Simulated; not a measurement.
# SiClF (triplet): SPW92, PBE, r2SCAN, PBE0, B3LYP, CAM-B3LYP over vertical spin and charge gaps and displaced geometries, cc-pVDZ

How well do these functionals follow the top wave-function level for SiClF (triplet) over vertical spin and charge gaps and displaced geometries?

Computed with an electronic-structure code, Gaussian basis. Level: cc-pVDZ, all electrons in the functionals.

Plan: SPW92, PBE, r2SCAN, PBE0, B3LYP, CAM-B3LYP, at charge 0, triplet; charge 0, singlet; charge 0, quintet; charge 1, doublet; charge 1, quartet; displaced geometry v1; displaced geometry v2 (not every functional at every point).

35 further runs of the same task are left out: 17 for a known fault of the program, 8 that didn't finish, 10 set aside as unsound or not needed.

### 1 The system

The geometry is a PBE0/def2-TZVP stationary point (not a proven minimum).

3 atoms, charge 0, spin multiplicity 3.

Atoms are counted from 1 here; the program's logs count them from 0.

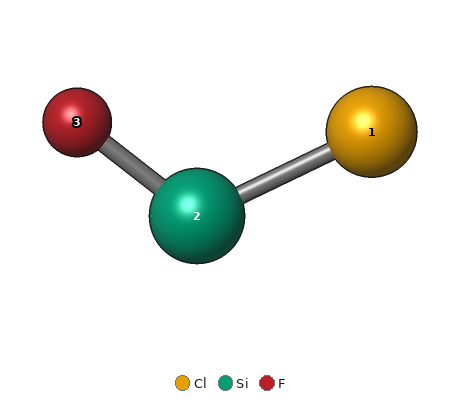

The structure; chlorine amber, silicon teal, fluorine red; atoms are numbered from 1 in the order of the file.

No dispersion term is added. B3LYP takes the VWN-RPA correlation.

The geometry shown and the zero of energy belong to the point charge 0, triplet. The yardstick, UCCSDT(Q), and other wave-function levels (R restricted, U unrestricted, valence and pair active spaces) come from earlier runs.

### 2 SPW92, charge 0, triplet

Contents of in.yaml:

```yaml
crystal:
  periodic: [false, false, false]
  atoms:
    - {symbol: Cl, position_ang: [0.000000, -0.165216, 1.357873]}
    - {symbol: Si, position_ang: [0.000000, 0.563381, -0.548185]}
    - {symbol: F, position_ang: [0.000000, -0.524541, -1.723546]}
basis:
  gaussian: {orbitals: cc-pVDZ}
magnetization: {spin_polarized: true, initial_magnetization: 2}
hamiltonian: {xc: {name: SPW92}}
```

Run with:

```bash
$ dft run in.yaml --threads 1 --pin off --events-out ev --progress --plain --max-ram 2393MiB
```

The log of the run, cut to the lines that bear on the results:

```text
Functional definition: SPW92
  name "SPW92"
  cite "Dirac, Proc. Camb. Phil. Soc. 26, 376 (1930) doi:10.1017/S0305004100016108"
  cite "Slater, Phys. Rev. 81, 385 (1951) doi:10.1103/PhysRev.81.385"
  cite "Perdew & Wang, Phys. Rev. B 45, 13244 (1992) doi:10.1103/PhysRevB.45.13244"
[...]
508 factors; integrals over basis functions are off by at most 6.9e-4 eV
[...]
mean field -23026.98166068 eV, -846.2259677812 hartree, gradient 6.8e-5 eV, S^2 2.001237; 0 other end points of the search recorded, 0 dependent functions left out
reference -23026.98168414 eV, -846.2259686433 hartree; 21, 19 occupied and 29, 31 virtual orbitals, 508 factors
Total energy: -23026.98168414 eV, -846.2259686433 hartree
```

Wall time 0.78 s (1 thread of Arm Neoverse V1, shared host).

From the report: ⟨S²⟩ of the determinant 2.001 (pure triplet: 2.00).

### 3 SPW92, displaced geometry v2

Contents of in.yaml:

```yaml
crystal:
  periodic: [false, false, false]
  atoms:
    - {symbol: Cl, position_ang: [0.076417, -0.162529, 1.353142]}
    - {symbol: Si, position_ang: [-0.088457, 0.574441, -0.541322]}
    - {symbol: F, position_ang: [-0.011836, -0.545904, -1.724863]}
basis:
  gaussian: {orbitals: cc-pVDZ}
magnetization: {spin_polarized: true, initial_magnetization: 2}
hamiltonian: {xc: {name: SPW92}}
```

Launched as before.

The log of the run, cut to the lines that bear on the results:

```text
Functional definition: SPW92
  name "SPW92"
  cite "Dirac, Proc. Camb. Phil. Soc. 26, 376 (1930) doi:10.1017/S0305004100016108"
  cite "Slater, Phys. Rev. 81, 385 (1951) doi:10.1103/PhysRev.81.385"
  cite "Perdew & Wang, Phys. Rev. B 45, 13244 (1992) doi:10.1103/PhysRevB.45.13244"
[...]
508 factors; integrals over basis functions are off by at most 6.9e-4 eV
[...]
mean field -23027.01662150 eV, -846.2272525678 hartree, gradient 8.1e-5 eV, S^2 2.001254; 0 other end points of the search recorded, 0 dependent functions left out
reference -23027.01664507 eV, -846.2272534339 hartree; 21, 19 occupied and 29, 31 virtual orbitals, 508 factors
Total energy: -23027.01664507 eV, -846.2272534339 hartree
```

Run time: 0.75 s. Hardware: 1 thread of Arm Neoverse V1, shared host.

From the report: ⟨S²⟩ of the determinant 2.001 (pure triplet: 2.00).

From charge 0, triplet: -3.4 kJ/mol.

### 4 PBE, charge 0, triplet

Contents of in.yaml:

```yaml
crystal:
  periodic: [false, false, false]
  atoms:
    - {symbol: Cl, position_ang: [0.000000, -0.165216, 1.357873]}
    - {symbol: Si, position_ang: [0.000000, 0.563381, -0.548185]}
    - {symbol: F, position_ang: [0.000000, -0.524541, -1.723546]}
basis:
  gaussian: {orbitals: cc-pVDZ}
magnetization: {spin_polarized: true, initial_magnetization: 2}
hamiltonian: {xc: {name: PBE}}
output: {orbitals: {seedname: orbitals}}
```

The command is unchanged.

The log of the run, cut to the lines that bear on the results:

```text
Functional definition: PBE
  name "PBE"
  cite "Perdew, Burke & Ernzerhof, Phys. Rev. Lett. 77, 3865 (1996) doi:10.1103/PhysRevLett.77.3865"
  parent pbe
[...]
508 factors; integrals over basis functions are off by at most 6.9e-4 eV
[...]
mean field -23104.75290922 eV, -849.0840084498 hartree, gradient 7.2e-5 eV, S^2 2.001758; 0 other end points of the search recorded, 0 dependent functions left out
reference -23104.75293679 eV, -849.0840094631 hartree; 21, 19 occupied and 29, 31 virtual orbitals, 508 factors
Total energy: -23104.75293679 eV, -849.0840094631 hartree
```

It took 1.3 s on 1 thread of Arm Neoverse V1, shared host.

From the report: ⟨S²⟩ of the determinant 2.002 (pure triplet: 2.00).

### 5 PBE, charge 0, singlet

Changes to in.yaml since step 4:

```diff
@@ -8,3 +8,3 @@
   gaussian: {orbitals: cc-pVDZ}
-magnetization: {spin_polarized: true, initial_magnetization: 2}
+magnetization: {spin_polarized: true, initial_magnetization: 0}
 hamiltonian: {xc: {name: PBE}}
```

The command is unchanged.

The log of the run, cut to the lines that bear on the results:

```text
Functional definition: PBE
  name "PBE"
  cite "Perdew, Burke & Ernzerhof, Phys. Rev. Lett. 77, 3865 (1996) doi:10.1103/PhysRevLett.77.3865"
  parent pbe
[...]
508 factors; integrals over basis functions are off by at most 6.9e-4 eV
[...]
mean field -23107.14926525 eV, -849.1720729096 hartree, gradient 1.1e-5 eV, S^2 0.000000; 1 other end points of the search recorded, 0 dependent functions left out
reference -23107.14928914 eV, -849.1720737877 hartree; 20, 20 occupied and 30, 30 virtual orbitals, 508 factors
Total energy: -23107.14928914 eV, -849.1720737877 hartree
```

Wall time 1.4 s (1 thread of Arm Neoverse V1, shared host).

From the report: ⟨S²⟩ of the determinant 0.000 (pure singlet: 0.00).

From charge 0, triplet: -231.2 kJ/mol.

### 6 PBE, charge 0, quintet

Changes to in.yaml since step 5:

```diff
@@ -8,3 +8,3 @@
   gaussian: {orbitals: cc-pVDZ}
-magnetization: {spin_polarized: true, initial_magnetization: 0}
+magnetization: {spin_polarized: true, initial_magnetization: 4}
 hamiltonian: {xc: {name: PBE}}
```

Launched as before.

The log of the run, cut to the lines that bear on the results:

```text
Functional definition: PBE
  name "PBE"
  cite "Perdew, Burke & Ernzerhof, Phys. Rev. Lett. 77, 3865 (1996) doi:10.1103/PhysRevLett.77.3865"
  parent pbe
[...]
508 factors; integrals over basis functions are off by at most 6.9e-4 eV
[...]
mean field -23096.65352893 eV, -848.7863617142 hartree, gradient 1.8e-6 eV, S^2 6.002284; 8 other end points of the search recorded, 0 dependent functions left out
reference -23096.65355870 eV, -848.7863628080 hartree; 22, 18 occupied and 28, 32 virtual orbitals, 508 factors
Total energy: -23096.65355870 eV, -848.7863628080 hartree
```

Wall time 9 s (1 thread of Arm Neoverse V1, shared host).

From the report: ⟨S²⟩ of the determinant 6.002 (pure quintet: 6.00).

From charge 0, triplet: +781.5 kJ/mol.

### 7 PBE, charge 1, doublet

Changes to in.yaml since step 6:

```diff
@@ -8,3 +8,4 @@
   gaussian: {orbitals: cc-pVDZ}
-magnetization: {spin_polarized: true, initial_magnetization: 4}
+total_charge: 1
+magnetization: {spin_polarized: true, initial_magnetization: 1}
 hamiltonian: {xc: {name: PBE}}
```

The command is unchanged.

The log of the run, cut to the lines that bear on the results:

```text
Functional definition: PBE
  name "PBE"
  cite "Perdew, Burke & Ernzerhof, Phys. Rev. Lett. 77, 3865 (1996) doi:10.1103/PhysRevLett.77.3865"
  parent pbe
[...]
508 factors; integrals over basis functions are off by at most 6.9e-4 eV
[...]
mean field -23097.43336259 eV, -848.8150200725 hartree, gradient 2.0e-5 eV, S^2 0.753090; 0 other end points of the search recorded, 0 dependent functions left out
reference -23097.43338778 eV, -848.8150209982 hartree; 20, 19 occupied and 30, 31 virtual orbitals, 508 factors
Total energy: -23097.43338778 eV, -848.8150209982 hartree
```

It took 1.4 s on 1 thread of Arm Neoverse V1, shared host.

From the report: ⟨S²⟩ of the determinant 0.753 (pure doublet: 0.75).

From charge 0, triplet: +706.2 kJ/mol.

### 8 PBE, charge 1, quartet

Changes to in.yaml since step 7:

```diff
@@ -9,3 +9,3 @@
 total_charge: 1
-magnetization: {spin_polarized: true, initial_magnetization: 1}
+magnetization: {spin_polarized: true, initial_magnetization: 3}
 hamiltonian: {xc: {name: PBE}}
```

Launched as before.

The log of the run, cut to the lines that bear on the results:

```text
Functional definition: PBE
  name "PBE"
  cite "Perdew, Burke & Ernzerhof, Phys. Rev. Lett. 77, 3865 (1996) doi:10.1103/PhysRevLett.77.3865"
  parent pbe
[...]
508 factors; integrals over basis functions are off by at most 6.9e-4 eV
[...]
mean field -23092.20411969 eV, -848.6228489406 hartree, gradient 3.3e-6 eV, S^2 3.752613; 8 other end points of the search recorded, 0 dependent functions left out
reference -23092.20414802 eV, -848.6228499814 hartree; 21, 18 occupied and 29, 32 virtual orbitals, 508 factors
Total energy: -23092.20414802 eV, -848.6228499814 hartree
```

Run time: 10 s. Hardware: 1 thread of Arm Neoverse V1, shared host.

From the report: ⟨S²⟩ of the determinant 3.753 (pure quartet: 3.75).

From charge 0, triplet: +1210.8 kJ/mol.

### 9 PBE, displaced geometry v1

Contents of in.yaml:

```yaml
crystal:
  periodic: [false, false, false]
  atoms:
    - {symbol: Cl, position_ang: [-0.010565, -0.169659, 1.374044]}
    - {symbol: Si, position_ang: [-0.011398, 0.542795, -0.543167]}
    - {symbol: F, position_ang: [0.036566, -0.485817, -1.761141]}
basis:
  gaussian: {orbitals: cc-pVDZ}
magnetization: {spin_polarized: true, initial_magnetization: 2}
hamiltonian: {xc: {name: PBE}}
output: {orbitals: {seedname: orbitals}}
```

Same command.

The log of the run, cut to the lines that bear on the results:

```text
Functional definition: PBE
  name "PBE"
  cite "Perdew, Burke & Ernzerhof, Phys. Rev. Lett. 77, 3865 (1996) doi:10.1103/PhysRevLett.77.3865"
  parent pbe
[...]
508 factors; integrals over basis functions are off by at most 7.0e-4 eV
[...]
mean field -23104.73969312 eV, -849.0835227670 hartree, gradient 6.8e-5 eV, S^2 2.001793; 0 other end points of the search recorded, 0 dependent functions left out
reference -23104.73972051 eV, -849.0835237736 hartree; 21, 19 occupied and 29, 31 virtual orbitals, 508 factors
Total energy: -23104.73972051 eV, -849.0835237736 hartree
```

Run time: 1.3 s. Hardware: 1 thread of Arm Neoverse V1, shared host.

From the report: ⟨S²⟩ of the determinant 2.002 (pure triplet: 2.00).

From charge 0, triplet: +1.3 kJ/mol.

### 10 PBE, displaced geometry v2

Contents of in.yaml:

```yaml
crystal:
  periodic: [false, false, false]
  atoms:
    - {symbol: Cl, position_ang: [0.076417, -0.162529, 1.353142]}
    - {symbol: Si, position_ang: [-0.088457, 0.574441, -0.541322]}
    - {symbol: F, position_ang: [-0.011836, -0.545904, -1.724863]}
basis:
  gaussian: {orbitals: cc-pVDZ}
magnetization: {spin_polarized: true, initial_magnetization: 2}
hamiltonian: {xc: {name: PBE}}
output: {orbitals: {seedname: orbitals}}
```

Same command.

The log of the run, cut to the lines that bear on the results:

```text
Functional definition: PBE
  name "PBE"
  cite "Perdew, Burke & Ernzerhof, Phys. Rev. Lett. 77, 3865 (1996) doi:10.1103/PhysRevLett.77.3865"
  parent pbe
[...]
508 factors; integrals over basis functions are off by at most 6.9e-4 eV
[...]
mean field -23104.80356574 eV, -849.0858700427 hartree, gradient 8.9e-5 eV, S^2 2.001784; 0 other end points of the search recorded, 0 dependent functions left out
reference -23104.80359340 eV, -849.0858710590 hartree; 21, 19 occupied and 29, 31 virtual orbitals, 508 factors
Total energy: -23104.80359340 eV, -849.0858710590 hartree
```

Run time: 1.3 s. Hardware: 1 thread of Arm Neoverse V1, shared host.

From the report: ⟨S²⟩ of the determinant 2.002 (pure triplet: 2.00).

From charge 0, triplet: -4.9 kJ/mol.

### 11 r2SCAN, charge 0, triplet

Contents of in.yaml:

```yaml
crystal:
  periodic: [false, false, false]
  atoms:
    - {symbol: Cl, position_ang: [0.000000, -0.165216, 1.357873]}
    - {symbol: Si, position_ang: [0.000000, 0.563381, -0.548185]}
    - {symbol: F, position_ang: [0.000000, -0.524541, -1.723546]}
basis:
  gaussian: {orbitals: cc-pVDZ}
magnetization: {spin_polarized: true, initial_magnetization: 2}
hamiltonian: {xc: {name: r2SCAN}}
```

The command is unchanged.

The log of the run, cut to the lines that bear on the results:

```text
Functional definition: r2SCAN
  name "r2SCAN"
  cite "Furness, Kaplan, Ning, Perdew & Sun, J. Phys. Chem. Lett. 11, 8208 (2020) doi:10.1021/acs.jpclett.0c02405"
  cite "Furness, Kaplan, Ning, Perdew & Sun, J. Phys. Chem. Lett. 11, 9248 (2020) doi:10.1021/acs.jpclett.0c03077"
  parent r2scan
[...]
508 factors; integrals over basis functions are off by at most 6.9e-4 eV
[...]
mean field -23113.95726520 eV, -849.4222622931 hartree, gradient 7.4e-5 eV, S^2 2.003215; 0 other end points of the search recorded, 0 dependent functions left out
reference -23113.95727398 eV, -849.4222626156 hartree; 21, 19 occupied and 29, 31 virtual orbitals, 508 factors
Total energy: -23113.95727398 eV, -849.4222626156 hartree
```

Wall time 3.2 s (1 thread of Arm Neoverse V1, shared host).

From the report: ⟨S²⟩ of the determinant 2.003 (pure triplet: 2.00).

### 12 r2SCAN, charge 0, singlet

Changes to in.yaml since step 11:

```diff
@@ -8,3 +8,4 @@
   gaussian: {orbitals: cc-pVDZ}
-magnetization: {spin_polarized: true, initial_magnetization: 2}
+magnetization: {spin_polarized: true, initial_magnetization: 0}
 hamiltonian: {xc: {name: r2SCAN}}
+output: {forces: true}
```

Same command.

The log of the run, cut to the lines that bear on the results:

```text
Functional definition: r2SCAN
  name "r2SCAN"
  cite "Furness, Kaplan, Ning, Perdew & Sun, J. Phys. Chem. Lett. 11, 8208 (2020) doi:10.1021/acs.jpclett.0c02405"
  cite "Furness, Kaplan, Ning, Perdew & Sun, J. Phys. Chem. Lett. 11, 9248 (2020) doi:10.1021/acs.jpclett.0c03077"
  parent r2scan
[...]
508 factors; integrals over basis functions are off by at most 6.9e-4 eV
[...]
reference -23116.08728189 eV, -849.5005389627 hartree; 20, 20 occupied and 30, 30 virtual orbitals, 508 factors
Total energy: -23116.08728189 eV, -849.5005389627 hartree
Atom 0 at     0.000000    -0.165216     1.357873 Å, force     0.000000    -1.171453     1.094667 eV/Å
Atom 1 at     0.000000     0.563381    -0.548185 Å, force    -0.000000     3.110050    -0.319551 eV/Å
Atom 2 at     0.000000    -0.524541    -1.723546 Å, force     0.000000    -1.938597    -0.775116 eV/Å
Dipole moment:    -0.000000     0.036268     0.015393 e Å
```

It took 4.5 s on 1 thread of Arm Neoverse V1, shared host.

From the report: ⟨S²⟩ of the determinant 0.000 (pure singlet: 0.00).

From charge 0, triplet: -205.5 kJ/mol.

### 13 r2SCAN, charge 0, quintet

Changes to in.yaml since step 12:

```diff
@@ -8,4 +8,3 @@
   gaussian: {orbitals: cc-pVDZ}
-magnetization: {spin_polarized: true, initial_magnetization: 0}
+magnetization: {spin_polarized: true, initial_magnetization: 4}
 hamiltonian: {xc: {name: r2SCAN}}
-output: {forces: true}
```

Launched as before.

The log of the run, cut to the lines that bear on the results:

```text
Functional definition: r2SCAN
  name "r2SCAN"
  cite "Furness, Kaplan, Ning, Perdew & Sun, J. Phys. Chem. Lett. 11, 8208 (2020) doi:10.1021/acs.jpclett.0c02405"
  cite "Furness, Kaplan, Ning, Perdew & Sun, J. Phys. Chem. Lett. 11, 9248 (2020) doi:10.1021/acs.jpclett.0c03077"
  parent r2scan
[...]
508 factors; integrals over basis functions are off by at most 6.9e-4 eV
[...]
mean field -23105.71091783 eV, -849.1192146170 hartree, gradient 8.5e-6 eV, S^2 6.005518; 9 other end points of the search recorded, 0 dependent functions left out
reference -23105.71092723 eV, -849.1192149624 hartree; 22, 18 occupied and 28, 32 virtual orbitals, 508 factors
Total energy: -23105.71092723 eV, -849.1192149624 hartree
```

Wall time 20 s (1 thread of Arm Neoverse V1, shared host).

From the report: ⟨S²⟩ of the determinant 6.006 (pure quintet: 6.00).

From charge 0, triplet: +795.7 kJ/mol.

### 14 r2SCAN, charge 1, doublet

Changes to in.yaml since step 13:

```diff
@@ -8,3 +8,4 @@
   gaussian: {orbitals: cc-pVDZ}
-magnetization: {spin_polarized: true, initial_magnetization: 4}
+total_charge: 1
+magnetization: {spin_polarized: true, initial_magnetization: 1}
 hamiltonian: {xc: {name: r2SCAN}}
```

Same command.

The log of the run, cut to the lines that bear on the results:

```text
Functional definition: r2SCAN
  name "r2SCAN"
  cite "Furness, Kaplan, Ning, Perdew & Sun, J. Phys. Chem. Lett. 11, 8208 (2020) doi:10.1021/acs.jpclett.0c02405"
  cite "Furness, Kaplan, Ning, Perdew & Sun, J. Phys. Chem. Lett. 11, 9248 (2020) doi:10.1021/acs.jpclett.0c03077"
  parent r2scan
[...]
508 factors; integrals over basis functions are off by at most 6.9e-4 eV
[...]
mean field -23106.35083526 eV, -849.1427311486 hartree, gradient 4.2e-5 eV, S^2 0.755548; 0 other end points of the search recorded, 0 dependent functions left out
reference -23106.35084302 eV, -849.1427314337 hartree; 20, 19 occupied and 30, 31 virtual orbitals, 508 factors
Total energy: -23106.35084302 eV, -849.1427314337 hartree
```

Wall time 3.3 s (1 thread of Arm Neoverse V1, shared host).

From the report: ⟨S²⟩ of the determinant 0.756 (pure doublet: 0.75).

From charge 0, triplet: +733.9 kJ/mol.

### 15 r2SCAN, charge 1, quartet

Changes to in.yaml since step 14:

```diff
@@ -9,3 +9,4 @@
 total_charge: 1
-magnetization: {spin_polarized: true, initial_magnetization: 1}
+magnetization: {spin_polarized: true, initial_magnetization: 3}
 hamiltonian: {xc: {name: r2SCAN}}
+output: {forces: true}
```

Same command.

The log of the run:

```text
Functional definition: r2SCAN
  name "r2SCAN"
  cite "Furness, Kaplan, Ning, Perdew & Sun, J. Phys. Chem. Lett. 11, 8208 (2020) doi:10.1021/acs.jpclett.0c02405"
  cite "Furness, Kaplan, Ning, Perdew & Sun, J. Phys. Chem. Lett. 11, 9248 (2020) doi:10.1021/acs.jpclett.0c03077"
  parent r2scan
  parameter k0 = 0.174
  parameter k1 = 0.065
  parameter a1 = 4.9479
  exchange = r2scan_x(k0 = k0, k1 = k1, a1 = a1)
  correlation = r2scan_c
508 factors; integrals over basis functions are off by at most 6.9e-4 eV
mean field evaluation 1: about -23092.3748 eV, gradient 5.0e1 eV
mean field evaluation 2: about -22941.4469 eV, gradient 1.7e2 eV
mean field evaluation 4: about -23090.6742 eV, gradient 3.9e1 eV
mean field evaluation 8: about -23101.1970 eV, gradient 3.8e-1 eV
mean field evaluation 16: about -23101.1997 eV, gradient 6.9e-4 eV
mean field evaluation 32: about -23101.2272 eV, gradient 2.9e-2 eV
mean field evaluation 64: about -23101.2165 eV, gradient 4.4e-1 eV
mean field evaluation 96: about -23101.2227 eV, gradient 6.8e-1 eV
mean field -23101.22816785 eV, -848.9544765936 hartree, gradient 3.4e-9 eV, S^2 3.755632; 6 other end points of the search recorded, 0 dependent functions left out
the calculation of the forces begins
reference -23101.22817677 eV, -848.9544769214 hartree; 21, 18 occupied and 29, 32 virtual orbitals, 508 factors
Total energy: -23101.22817677 eV, -848.9544769214 hartree
Atom 0 at     0.000000    -0.165216     1.357873 Å, force     0.000000    -1.496988     3.367460 eV/Å
Atom 1 at     0.000000     0.563381    -0.548185 Å, force    -0.000000     2.709168    -2.425366 eV/Å
Atom 2 at     0.000000    -0.524541    -1.723546 Å, force     0.000000    -1.212180    -0.942094 eV/Å
Dipole moment:    -0.000000     0.288035     0.551571 e Å
```

It took 38 s on 1 thread of Arm Neoverse V1, shared host.

From the report: ⟨S²⟩ of the determinant 3.756 (pure quartet: 3.75).

From charge 0, triplet: +1228.2 kJ/mol.

### 16 r2SCAN, displaced geometry v1

Contents of in.yaml:

```yaml
crystal:
  periodic: [false, false, false]
  atoms:
    - {symbol: Cl, position_ang: [-0.010565, -0.169659, 1.374044]}
    - {symbol: Si, position_ang: [-0.011398, 0.542795, -0.543167]}
    - {symbol: F, position_ang: [0.036566, -0.485817, -1.761141]}
basis:
  gaussian: {orbitals: cc-pVDZ}
magnetization: {spin_polarized: true, initial_magnetization: 2}
hamiltonian: {xc: {name: r2SCAN}}
output: {forces: true}
```

The command is unchanged.

The log of the run:

```text
Functional definition: r2SCAN
  name "r2SCAN"
  cite "Furness, Kaplan, Ning, Perdew & Sun, J. Phys. Chem. Lett. 11, 8208 (2020) doi:10.1021/acs.jpclett.0c02405"
  cite "Furness, Kaplan, Ning, Perdew & Sun, J. Phys. Chem. Lett. 11, 9248 (2020) doi:10.1021/acs.jpclett.0c03077"
  parent r2scan
  parameter k0 = 0.174
  parameter k1 = 0.065
  parameter a1 = 4.9479
  exchange = r2scan_x(k0 = k0, k1 = k1, a1 = a1)
  correlation = r2scan_c
508 factors; integrals over basis functions are off by at most 7.0e-4 eV
mean field evaluation 1: about -23112.5577 eV, gradient 2.0e1 eV
mean field evaluation 2: about -23107.5077 eV, gradient 4.4e1 eV
mean field evaluation 4: about -23113.9334 eV, gradient 1.4e0 eV
mean field evaluation 8: about -23113.9446 eV, gradient 3.1e-2 eV
mean field -23113.94457203 eV, -849.4217958277 hartree, gradient 6.8e-5 eV, S^2 2.003259; 0 other end points of the search recorded, 0 dependent functions left out
the calculation of the forces begins
reference -23113.94458079 eV, -849.4217961496 hartree; 21, 19 occupied and 29, 31 virtual orbitals, 508 factors
Total energy: -23113.94458079 eV, -849.4217961496 hartree
Atom 0 at    -0.010565    -0.169659     1.374044 Å, force     0.002517    -0.283894     0.577687 eV/Å
Atom 1 at    -0.011398     0.542795    -0.543167 Å, force    -0.069534     1.753570     1.033533 eV/Å
Atom 2 at     0.036566    -0.485817    -1.761141 Å, force     0.067017    -1.469677    -1.611221 eV/Å
Dipole moment:    -0.007121     0.215582     0.005399 e Å
```

Run time: 3.7 s. Hardware: 1 thread of Arm Neoverse V1, shared host.

From the report: ⟨S²⟩ of the determinant 2.003 (pure triplet: 2.00).

From charge 0, triplet: +1.2 kJ/mol.

(Continued in part 2 of 3.)
